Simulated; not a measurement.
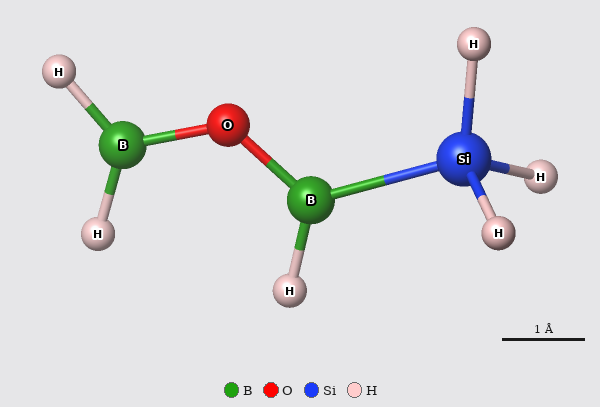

The structure as given in the input (ball-and-stick view, seen at a tilt). Bond lengths as drawn: B–H 1.20 Å, B–O 1.37 Å, B–Si 2.03 Å and H–Si 1.49 Å.

# Single-point calculation of B2SiH6O

- system: B2SiH6O, SMILES BOB[SiH3]
- method: RHF-CCSD(T), frozen core/def2-TZVPP

The geometry comes from this level: PBE0-D4/def2-TZVP.

The input
```yaml
crystal:
  periodic: [false, false, false]
  atoms:
    - {symbol: B, position_ang: [-0.804570, 1.660282, -1.422405]}
    - {symbol: O, position_ang: [-0.625398, 0.852884, -0.333247]}
    - {symbol: B, position_ang: [0.292923, -0.158562, -0.255687]}
    - {symbol: Si, position_ang: [0.446863, -1.279431, 1.427442]}
    - {symbol: H, position_ang: [-0.122960, 1.499957, -2.395469]}
    - {symbol: H, position_ang: [-1.648890, 2.502901, -1.347363]}
    - {symbol: H, position_ang: [0.997834, -0.358286, -1.211657]}
    - {symbol: H, position_ang: [0.220814, -2.712419, 1.082335]}
    - {symbol: H, position_ang: [-0.508635, -0.889078, 2.498440]}
    - {symbol: H, position_ang: [1.835219, -1.169446, 1.960511]}
basis:
  gaussian: {orbitals: def2-TZVPP}
correlation: {method: ccsd_t}
output: {orbitals: {seedname: orbitals}}
```

Hardware: 2 threads of Arm Neoverse V1, 23 GiB of memory available, shared host.

Launched with:
```bash
dft run in.yaml --threads 2 --pin off --events-out ev --progress --plain --max-ram 4352MiB
```

Log
```
Functional definition: HF
  name "HF"
  cite "Fock, Z. Phys. 61, 126 (1930) doi:10.1007/BF01340294"
  parent pbe
  exchange = exact_x
  correlation = 0
1287 factors; integrals over basis functions are off by at most 7.8e-4 eV
mean field evaluation 1: about -11337.6866 eV, gradient 3.4e1 eV
mean field evaluation 2: about -11337.8563 eV, gradient 3.5e1 eV
mean field evaluation 4: about -11340.8507 eV, gradient 4.0e0 eV
mean field evaluation 8: about -11340.9177 eV, gradient 9.6e-2 eV
mean field evaluation 16: about -11339.8563 eV, gradient 2.2e1 eV
mean field -11340.91777864 eV, -416.7710412147 hartree, gradient 2.6e-6 eV, S^2 0.000000; 0 other end points of the search recorded, 0 dependent functions left out
8 core orbitals not correlated: weight in the atoms' cores, before any rotation towards them, 1.000 or more for the frozen orbitals, at most 0.000 for the correlated occupied ones
reference -11340.91777864 eV, -416.7710412147 hartree; 11, 11 occupied and 200, 200 virtual orbitals, 1287 factors
second order -15.16756752 eV of doubles, -0.00000000 eV of singles
cycle   1  -15.94370916 eV  change   -7.8e-1 eV  update   9.6e-2
cycle   2  -16.42121795 eV  change   -4.8e-1 eV  update   3.0e-2
cycle   3  -16.52399089 eV  change   -1.0e-1 eV  update   1.5e-2
cycle   4  -16.51188393 eV  change    1.2e-2 eV  update   3.9e-3
cycle   5  -16.51169265 eV  change    1.9e-4 eV  update   1.5e-3
cycle   6  -16.51162864 eV  change    6.4e-5 eV  update   4.4e-4
cycle   7  -16.51137253 eV  change    2.6e-4 eV  update   1.3e-4
cycle   8  -16.51139969 eV  change   -2.7e-5 eV  update   4.9e-5
cycle   9  -16.51141696 eV  change   -1.7e-5 eV  update   1.7e-5
perturbative correction -0.57169199 eV, -0.0210092933 hartree
Total energy: -11358.00088759 eV, -417.3988338893 hartree
```

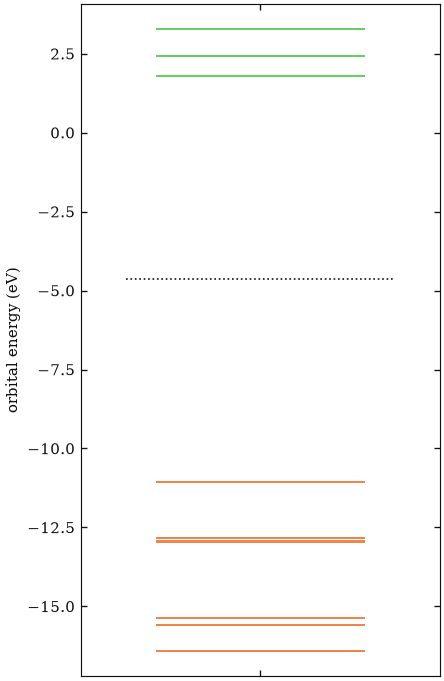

Orbital energies near the frontier; the dotted line parts filled from empty levels, and levels within 0.02 eV of each other stand side by side. Highest filled −11.06 eV, lowest empty 1.79 eV, 12.85 eV apart.

Summary

```tsv
quantity	value
outcome	converged
total energy	−11358.0009 eV
mean-field energy	−11340.9178 eV
CCSD correlation	−16.5114 eV
(T) correction	−0.5717 eV
T1 diagnostic	0.013
SCF solution under orbital rotations	stable
HOMO	−11.06 eV
LUMO	1.79 eV
wall time	78 s (CPU time 2.6 min)
peak memory	3.3 GiB
```
